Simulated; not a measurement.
# Phonon dispersion of HfRu

HfRu, cubic, space group Pm3̄m (No. 221), a = 3.209 Å. The phonons were computed with PBEsol by density-functional perturbation theory on 4 × 4 × 4 wavevectors (a plane-wave cutoff of 420 eV and 16 × 16 × 16 k-points), at the computed lattice constants. The density of states beside it is slightly smoothed.

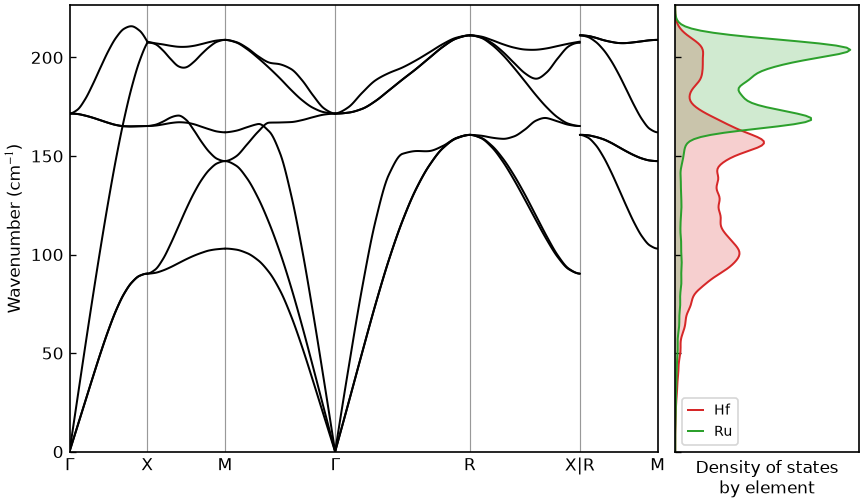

The top of the dispersion is 216 cm⁻¹, reached between X and Γ, about 20 % of the way from X. In the lowest 30 % of the frequency range Hf has 68 % of the density of states, in the highest quarter Ru has 79 %. The slopes of the acoustic branches next to Γ give speeds of sound towards X of 2.4 km/s for the two transverse waves and 5.1 km/s for the longitudinal one. Along Γ–X, for example, the two lowest branches coincide: they are the transverse acoustic pair, which reaches 90.3 cm⁻¹ at X. At 300 K the thermal energy kT corresponds to 209 cm⁻¹; the harmonic heat capacity then reaches 95 % of the classical 3R per mole of atoms. The zero-point energy comes to 29.2 meV per atom.

Run time: 17 min on 4 threads of Arm Neoverse V1, shared host (DFPT phonons, PBEsol, HfRu, 2 atoms, k-mesh 16×16×16, cutoff 420 eV, q-mesh 4×4×4).
